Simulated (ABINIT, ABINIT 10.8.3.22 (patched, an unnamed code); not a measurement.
## LiHF2 (C2/m): one start, several treatments of the self-energy

Wanted: the gap of LiHF2 (C2/m) under several approximations, with cost.

Method: PBEsol and many-body steps on it, plane waves, in ABINIT 10.8.3.22 (patched build).

**1. The starting structure**

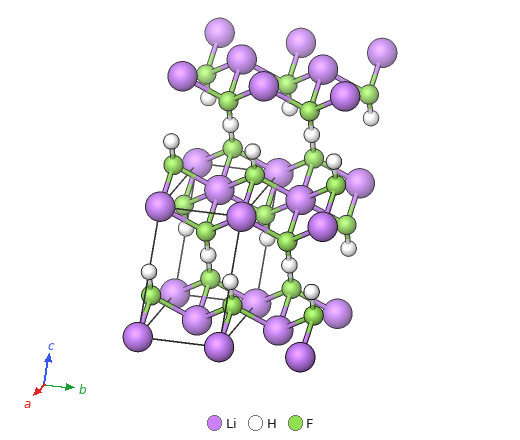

Start, viewed slightly off an axis; lithium purple, hydrogen white, fluorine green. 1×2×2 cells are drawn. This picture shows the conventional cell, with its axes. Some periodic images of atoms are drawn too.

The cell and positions are those that the Materials Project relaxed with its own functionals (PBE, PBE+U or r2SCAN), kept fixed.

**2. Empty states on the mesh, 4×4×2 mesh, 68 bands**

This step: ABINIT 10.8.3.22 (patched build); DFT, PBEsol, plane waves, norm-conserving pseudopotentials.

The sums over transitions need many empty states on a uniform mesh; this step solves for them.

Contents of run.abi:

```
acell 3*1.0 Angstrom
rprim 
  2.547496000000 -1.534899000000 0.000000000000
  2.547496000000 1.534899000000 0.000000000000
  -2.526944000000 -0.000000000000 4.201520000000
ntypat 3
znucl 3 1 9
natom 4
typat 1 2 3 3
xred 
  0.000000000000 0.000000000000 0.000000000000
  0.000000000000 0.000000000000 0.500000000000
  0.209803000000 0.209803000000 0.750702000000
  0.790197000000 0.790197000000 0.249298000000
pp_dirpath "pseudos"
pseudos "Li.upf, H.upf, F.upf"
ecut 36
ngkpt 4 4 2
nshiftk 1
shiftk 0 0 0
kptopt 1
chksymbreak 0
iscf -2
irdden 1
istwfk *1
nband 68
nbdbuf 6
tolwfr 1e-09
nstep 60
prtvol 0
indata_prefix "in"
outdata_prefix "out"
tmpdata_prefix "tmp"
```

Command:

```bash
abinit run.abi > log
```

Numbers of over 12 decimals in the logs are rounded to 6 here.

The log of the run:

```text
.Version 10.8.3.22 of ABINIT. v10.8.2 released Aug 2026.

 Symmetries : space group C2/m (# 12); Bravais mC (1-face-center monocl.)
[... echo of the input left out ...]
== DATASET  1 ==================================================================
-   mpi_nproc: 1, omp_nthreads: -1 (-1 if OMP is not activated)

--- !DatasetInfo
iteration_state: {dtset: 1, }
dimensions: {natom: 4, nkpt: 14, mband: 68, nsppol: 1, nspinor: 1, nspden: 1, mpw: 2327, }
cutoff_energies: {ecut:  36.0, pawecutdg:  -1.0, }
[...]
2.39177    2.39417    2.44829    2.45026    2.46333    2.47582    2.53629    2.54467
   2.60056    2.61312    2.70074    2.75761    2.81141    2.84884    2.85526    2.90238
   2.92483    2.96166    2.97065    2.97343
 prteigrs : prtvol=0 or 1, do not print more k-points.

== END DATASET(S) ==============================================================
================================================================================

 -outvars: echo values of variables after computation  --------
            nband          68
             nkpt          14
          spgroup          12
 [... the other variables as echoed above ...]

 Calculation completed.
```

Wall time 31 s (1 MPI rank of Arm Neoverse V2, shared host); peak memory 0.09 GiB.

Numbers from this step:

```
gap                                                           : 8.408 eV
k of the valence top                                          : 0, 0, 0.5
k of the conduction bottom                                    : 0, 0, 0
least direct gap                                              : 8.531 eV
k points computed                                             : 14
lowest point of the top converged band, above the valence top : 75.8272 eV
```

On this mesh the gap is 8.408 eV.

The density comes from a self-consistent run that is not shown.

**3. Screening, 4×4×2 mesh, 30 bands, screening to 114.3 eV**

The RPA dielectric matrix is built and inverted for each q.

This step: RPA screening on PBEsol, plane waves, norm-conserving pseudopotentials.

Changes to run.abi since step 2:

```diff
@@ -22,10 +22,11 @@
 chksymbreak 0
-iscf -2
-irdden 1
 istwfk *1
-nband 68
-nbdbuf 6
-tolwfr 1e-09
-nstep 60
-prtvol 0
+occopt 1
+irdwfk 1
+optdriver 3
+nband 30
+ecuteps 4.2
+inclvkb 2
+awtr 1
+symchi 1
 indata_prefix "in"
```

Command:

```bash
abinit run.abi > log
```

The log of the run:

```text
.Version 10.8.3.22 of ABINIT. v10.8.2 released Aug 2026.

 Symmetries : space group C2/m (# 12); Bravais mC (1-face-center monocl.)
[... echo of the input left out ...]
== DATASET  1 ==================================================================
-   mpi_nproc: 1, omp_nthreads: -1 (-1 if OMP is not activated)

--- !DatasetInfo
iteration_state: {dtset: 1, }
dimensions: {natom: 4, nkpt: 14, mband: 30, nsppol: 1, nspinor: 1, nspden: 1, mpw: 2327, }
cutoff_energies: {ecut:  36.0, pawecutdg:  -1.0, }
electrons: {nelect:   1.80000000E+01, charge:   0.00000000E+00, occopt:   1.00000000E+00, tsmear:   1.00000000E-02, }

 SCREENING: Calculation of the susceptibility and dielectric matrices

 Based on a program developped by R.W. Godby, V. Olevano, G. Onida, and L. Reining.
 Incorporated in ABINIT by V. Olevano, G.-M. Rignanese, and M. Torrent.
.Using double precision arithmetic ; gwpc =  8

[... cell and pseudopotentials left out ...]
--------------------------------------------------------------------------------

 ==== K-mesh for the wavefunctions ====
 Number of points in the irreducible wedge :    14
[... list of points left out ...]
 Together with  4 symmetry operations and time-reversal symmetry
 yields    32 points in the full Brillouin Zone.

 ==== Q-mesh for the screening function ====
 Number of points in the irreducible wedge :    14
[... list of points left out ...]
 Together with  4 symmetry operations and time-reversal symmetry
 yields    32 points in the full Brillouin Zone.

 setmesh: FFT mesh size selected  =    20x   20x   30
          total number of points  =        12000

 vcoul_init : cutoff-mode = AUXILIARY_FUNCTION
 q-points for optical limit:   1
     1)      0.000010    0.000020    0.000030

- screening: taking advantage of time-reversal symmetry
- Maximum band index for partially occupied states nbvw = 9
- Remaining bands to be divided among processors   nbcw = 21
- Number of bands treated by each node ~21

 Number of electrons calculated from density =   18.0000; Expected =   18.0000
 average of density, n =  0.081179
 r_s =    1.4327
 omega_plasma =   27.4839 [eV]

 calculating chi0 at frequencies [eV] :
  1    0.000000E+00    0.000000E+00
  2    0.000000E+00    2.748392E+01

--------------------------------------------------------------------------------
  q-point number  1        q = ( 0.000000, 0.000000, 0.000000) [r.l.u.]
--------------------------------------------------------------------------------
[... chi0 elements left out ...]
 For q-point:  0.000010 0.000020 0.000030
  dielectric constant =   2.0530
  dielectric constant without local fields =   2.1438

  Average fulfillment of the sum rule on Im[epsilon] for q-point    1 :     30.15  [%]
[... wings left out ...]
  q-point number  2        q = ( 0.250000, 0.000000, 0.000000) [r.l.u.]
--------------------------------------------------------------------------------
[... chi0 elements left out ...]
  Average fulfillment of the sum rule on Im[epsilon] for q-point    2 :     43.68  [%]

 [... 12 further q-points ...]
```

It took 11 s on 1 MPI rank; peak memory 0.18 GiB.

Numbers from this step:

```
ε∞ with local fields, on this mesh, along the program's q direction : 2.053
the same without local fields                                       : 2.144
plasma frequency                                                    : 27.48 eV
plane waves in the screening matrix                                 : 89
```

Local fields lower ε∞ by 4 %. On a Γ-centred mesh this coarse the value itself is usually too large, while a short band sum pulls it down.

**4. G0W0, Godby-Needs plasmon pole**

The self-energy is evaluated for the states that the input lists, and the levels follow from it, in one-shot runs by the linearised quasiparticle equation.

This step: G0W0 on PBEsol, plane waves, norm-conserving pseudopotentials.

Changes to run.abi since step 3:

```diff
@@ -25,8 +25,17 @@
 irdwfk 1
-optdriver 3
+optdriver 4
 nband 30
+gwcalctyp 0
+ecutsigx 36
+symsigma 1
+nkptgw 2
+kptgw 
+  0.0000000000 0.0000000000 0.5000000000
+  0.0000000000 0.0000000000 0.0000000000
+bdgw 
+  8 11
+  8 11
 ecuteps 4.2
-inclvkb 2
-awtr 1
-symchi 1
+irdscr 1
+ppmodel 1
 indata_prefix "in"
```

Command:

```bash
abinit run.abi > log
```

The log of the run:

```text
.Version 10.8.3.22 of ABINIT. v10.8.2 released Aug 2026.

 Symmetries : space group C2/m (# 12); Bravais mC (1-face-center monocl.)
[... echo of the input left out ...]
== DATASET  1 ==================================================================
-   mpi_nproc: 1, omp_nthreads: -1 (-1 if OMP is not activated)

--- !DatasetInfo
iteration_state: {dtset: 1, }
dimensions: {natom: 4, nkpt: 14, mband: 30, nsppol: 1, nspinor: 1, nspden: 1, mpw: 2327, }
cutoff_energies: {ecut:  36.0, pawecutdg:  -1.0, }
electrons: {nelect:   1.80000000E+01, charge:   0.00000000E+00, occopt:   1.00000000E+00, tsmear:   1.00000000E-02, }

 SIGMA: Calculation of the GW corrections

 Based on a program developped by R.W. Godby, V. Olevano, G. Onida, and L. Reining.
 Incorporated in ABINIT by V. Olevano, G.-M. Rignanese, and M. Torrent.
.Using double precision arithmetic ; gwpc =  8

[... cell and pseudopotentials left out ...]
--------------------------------------------------------------------------------

 ==== K-mesh for the wavefunctions ====
 Number of points in the irreducible wedge :    14
[... list of points left out ...]
 Together with  4 symmetry operations and time-reversal symmetry
 yields    32 points in the full Brillouin Zone.

 ==== Q-mesh for screening function ====
 Number of points in the irreducible wedge :    14
[... list of points left out ...]
 Together with  4 symmetry operations and time-reversal symmetry
 yields    32 points in the full Brillouin Zone.

 vcoul_init : cutoff-mode = AUXILIARY_FUNCTION
 q-points for optical limit:   1
     1)      0.000010    0.000020    0.000030
 setmesh: FFT mesh size selected  =    27x   27x   45
          total number of points  =        32805

 Number of electrons calculated from density =   18.0000; Expected =   18.0000
 average of density, n =  0.081179
 r_s =    1.4327
 omega_plasma =   27.4839 [eV]

 === KS Band Gaps ===
  >>>> For spin  1
   Minimum direct gap =   8.5313 [eV], located at k-point      :   0.0000  0.0000  0.0000
   Fundamental gap    =   8.4081 [eV], Top of valence bands at :   0.0000  0.0000  0.5000
                                       Bottom of conduction at :   0.0000  0.0000  0.0000
 SIGMA fundamental parameters:
 PLASMON POLE MODEL  1
 number of plane-waves for SigmaX                 2327
 number of plane-waves for SigmaC and W             89
 number of plane-waves for wavefunctions          2327
 number of bands                                    30
 number of independent spin polarizations            1
 number of spinorial components                      1
 number of k-points in IBZ                          14
 number of q-points in IBZ                          14
 number of symmetry operations                       4
 number of k-points in BZ                           32
 number of q-points in BZ                           32
 number of frequencies for dSigma/dE                 9
 frequency step for dSigma/dE [eV]                0.25
 number of omega for Sigma on real axis              0
 max omega for Sigma on real axis  [eV]           0.00
 zcut for avoiding poles [eV]                     0.10

 EPSILON^-1 parameters (SCR file):
 dimension of the eps^-1 matrix on file             89
 dimension of the eps^-1 matrix used                89
 number of plane-waves for wavefunctions          2327
 number of bands                                    30
 number of q-points in IBZ                          14
 number of frequencies                               2
 number of real frequencies                          1
 number of imag frequencies                          1

 matrix elements of self-energy operator (all in [eV])

 Perturbative Calculation

--- !SelfEnergy_ee
iteration_state: {dtset: 1, }
kpoint     : [   0.000,    0.000,    0.500, ]
spin       : 1
KS_gap     :    9.591
QP_gap     :   14.097
Delta_QP_KS:    4.506
data: !SigmaeeData |
     Band     E0 <VxcDFT>   SigX SigC(E0)      Z dSigC/dE  Sig(E)    E-E0       E
        8  -2.711 -22.449 -30.373   4.917   0.833  -0.201 -24.952  -2.503  -5.214
        9  -2.601 -22.716 -30.636   4.958   0.832  -0.202 -25.181  -2.465  -5.065
       10   6.990 -10.436  -5.691  -2.469   0.897  -0.114  -8.394   2.041   9.032
       11   9.683 -11.936  -6.668  -2.622   0.891  -0.122  -9.579   2.357  12.040

--- !SelfEnergy_ee
iteration_state: {dtset: 1, }
kpoint     : [   0.000,    0.000,    0.000, ]
spin       : 1
KS_gap     :    8.531
QP_gap     :   12.634
Delta_QP_KS:    4.103
data: !SigmaeeData |
     Band     E0 <VxcDFT>   SigX SigC(E0)      Z dSigC/dE  Sig(E)    E-E0       E
        8  -2.809 -22.503 -30.483   4.960   0.832  -0.202 -25.015  -2.511  -5.321
        9  -2.724 -23.300 -30.563   4.651   0.836  -0.196 -25.484  -2.184  -4.908
       10   5.807 -10.780  -6.129  -2.516   0.899  -0.113  -8.861   1.919   7.727
       11  10.146  -8.563  -3.435  -2.746   0.903  -0.107  -6.411   2.151  12.298

== END DATASET(S) ==============================================================
================================================================================

 -outvars: echo values of variables after computation  --------
           etotal      0.0000000000E+00
            nband          30
             nkpt          14
          spgroup          12
 [... the other variables as echoed above ...]

 Calculation completed.
```

Elapsed: 3.2 s, on 1 MPI rank; peak memory 0.18 GiB.

This step gave:

| Quantity | Value |
| --- | --- |
| G0W0 gap on the points computed | 12.64 eV |
| starting gap on the mesh | 8.408 eV |
| k of the valence top | 0, 0, 0 |
| k of the conduction bottom | 0, 0, 0 |
| Z at the valence top | 0.836 |
| Z at the conduction bottom | 0.899 |
| least direct G0W0 gap on the computed points | 12.64 eV |

The gap on the mesh goes from 8.41 eV to 12.64 eV, a correction of +4.23 eV.

**5. G0W0, Hybertsen-Louie plasmon pole**

Changes to run.abi since step 4:

```diff
@@ -39,3 +39,3 @@
 irdscr 1
-ppmodel 1
+ppmodel 2
 indata_prefix "in"
```

Command:

```bash
abinit run.abi > log
```

The log of the run:

```text
.Version 10.8.3.22 of ABINIT. v10.8.2 released Aug 2026.

 Symmetries : space group C2/m (# 12); Bravais mC (1-face-center monocl.)
[... echo of the input left out ...]
== DATASET  1 ==================================================================
-   mpi_nproc: 1, omp_nthreads: -1 (-1 if OMP is not activated)

--- !DatasetInfo
iteration_state: {dtset: 1, }
dimensions: {natom: 4, nkpt: 14, mband: 30, nsppol: 1, nspinor: 1, nspden: 1, mpw: 2327, }
cutoff_energies: {ecut:  36.0, pawecutdg:  -1.0, }
electrons: {nelect:   1.80000000E+01, charge:   0.00000000E+00, occopt:   1.00000000E+00, tsmear:   1.00000000E-02, }

 SIGMA: Calculation of the GW corrections

 Based on a program developped by R.W. Godby, V. Olevano, G. Onida, and L. Reining.
 Incorporated in ABINIT by V. Olevano, G.-M. Rignanese, and M. Torrent.
.Using double precision arithmetic ; gwpc =  8

[... cell and pseudopotentials left out ...]
--------------------------------------------------------------------------------

 ==== K-mesh for the wavefunctions ====
 Number of points in the irreducible wedge :    14
[... list of points left out ...]
 Together with  4 symmetry operations and time-reversal symmetry
 yields    32 points in the full Brillouin Zone.

 ==== Q-mesh for screening function ====
 Number of points in the irreducible wedge :    14
[... list of points left out ...]
 Together with  4 symmetry operations and time-reversal symmetry
 yields    32 points in the full Brillouin Zone.

 vcoul_init : cutoff-mode = AUXILIARY_FUNCTION
 q-points for optical limit:   1
     1)      0.000010    0.000020    0.000030
 setmesh: FFT mesh size selected  =    27x   27x   45
          total number of points  =        32805

 Number of electrons calculated from density =   18.0000; Expected =   18.0000
[...]
number of omega for Sigma on real axis              0
 max omega for Sigma on real axis  [eV]           0.00
 zcut for avoiding poles [eV]                     0.10

 EPSILON^-1 parameters (SCR file):
 dimension of the eps^-1 matrix on file             89
 dimension of the eps^-1 matrix used                89
 number of plane-waves for wavefunctions          2327
 number of bands                                    30
 number of q-points in IBZ                          14
 number of frequencies                               2
 number of real frequencies                          1
 number of imag frequencies                          1

 matrix elements of self-energy operator (all in [eV])

 Perturbative Calculation

--- !SelfEnergy_ee
iteration_state: {dtset: 1, }
kpoint     : [   0.000,    0.000,    0.500, ]
spin       : 1
KS_gap     :    9.591
QP_gap     :   14.741
Delta_QP_KS:    5.150
data: !SigmaeeData |
     Band     E0 <VxcDFT>   SigX SigC(E0)      Z dSigC/dE  Sig(E)    E-E0       E
        8  -2.711 -22.449 -30.373   4.335   0.899  -0.113 -25.675  -3.225  -5.936
        9  -2.601 -22.716 -30.636   4.370   0.898  -0.113 -25.905  -3.189  -5.789
       10   6.990 -10.436  -5.691  -2.637   0.931  -0.074  -8.474   1.962   8.952
[...]
--- !SelfEnergy_ee
iteration_state: {dtset: 1, }
kpoint     : [   0.000,    0.000,    0.000, ]
spin       : 1
KS_gap     :    8.531
QP_gap     :   13.115
Delta_QP_KS:    4.584
data: !SigmaeeData |
     Band     E0 <VxcDFT>   SigX SigC(E0)      Z dSigC/dE  Sig(E)    E-E0       E
[...]
10   5.807 -10.780  -6.129  -2.716   0.931  -0.074  -8.979   1.802   7.609
       11  10.146  -8.563  -3.435  -2.869   0.935  -0.070  -6.451   2.111  12.258

== END DATASET(S) ==============================================================
================================================================================

 -outvars: echo values of variables after computation  --------
           etotal      0.0000000000E+00
            nband          30
             nkpt          14
          spgroup          12
 [... the other variables as echoed above ...]

 Calculation completed.
```

Wall time 3.3 s (1 MPI rank); peak memory 0.19 GiB.

This step gave:

```
G0W0 gap on the points computed              : 13.12 eV
starting gap on the mesh                     : 8.408 eV
k of the valence top                         : 0, 0, 0
k of the conduction bottom                   : 0, 0, 0
Z at the valence top                         : 0.901
Z at the conduction bottom                   : 0.931
least direct G0W0 gap on the computed points : 13.12 eV
```

Against G0W0 in ABINIT (4×4×2 mesh, 30 bands, screening to 114.3 eV, Godby-Needs plasmon pole), the gap moves by +0.480 eV.

**6. G0W0, Engel-Farid plasmon pole**

Changes to run.abi since step 5:

```diff
@@ -39,3 +39,3 @@
 irdscr 1
-ppmodel 2
+ppmodel 4
 indata_prefix "in"
```

Command:

```bash
abinit run.abi > log
```

The log of the run:

```text
.Version 10.8.3.22 of ABINIT. v10.8.2 released Aug 2026.

 Symmetries : space group C2/m (# 12); Bravais mC (1-face-center monocl.)
[... echo of the input left out ...]
== DATASET  1 ==================================================================
-   mpi_nproc: 1, omp_nthreads: -1 (-1 if OMP is not activated)

--- !DatasetInfo
iteration_state: {dtset: 1, }
dimensions: {natom: 4, nkpt: 14, mband: 30, nsppol: 1, nspinor: 1, nspden: 1, mpw: 2327, }
cutoff_energies: {ecut:  36.0, pawecutdg:  -1.0, }
[...]
Band     E0 <VxcDFT>   SigX SigC(E0)      Z dSigC/dE  Sig(E)    E-E0       E
[...]
10   5.807 -10.780  -6.129  -2.579   0.910  -0.099  -8.895   1.886   7.693
       11  10.146  -8.563  -3.435  -2.804   0.915  -0.093  -6.437   2.125  12.272

== END DATASET(S) ==============================================================
================================================================================

 -outvars: echo values of variables after computation  --------
           etotal      0.0000000000E+00
            nband          30
             nkpt          14
          spgroup          12
 [... the other variables as echoed above ...]

 Calculation completed.
```

Run time: 2.6 s. Hardware: 1 MPI rank; peak memory 0.18 GiB.

This step gave:

```
G0W0 gap on the points computed              : 12.62 eV
starting gap on the mesh                     : 8.408 eV
k of the valence top                         : 0, 0, 0
k of the conduction bottom                   : 0, 0, 0
least direct G0W0 gap on the computed points : 12.62 eV
```

Against G0W0 in ABINIT (4×4×2 mesh, 30 bands, screening to 114.3 eV, Godby-Needs plasmon pole), the gap moves by −0.014 eV.

(Continued in part 2 of 2.)

[Paths, hosts, dates, memory and timing lines, banners, echoed tables and standing remarks are left out of the program output.]

[Logs are printed without paths, hosts, clocks, repeated set-up lines and the standing remarks that a program may print on its own settings, such as how far it seeks lower states.]

[Runs of the session that timed out or met a known fault of the program may be left out.]

[Hosts, paths, dates, database ids (printed as entryN), source tags and the programs' standing remarks are cut or masked in the printed files.]

[G0W0 gaps are taken among the corrected bands and points alone; a level outside them can change the order at an edge.]

[Where the unnamed code stands beside ABINIT at settings called matched, ABINIT's density can come from a denser mesh and the files from another edition; pairs whose starting gaps differed by over 0.03 eV were left out, so agreement reads better than it is.]
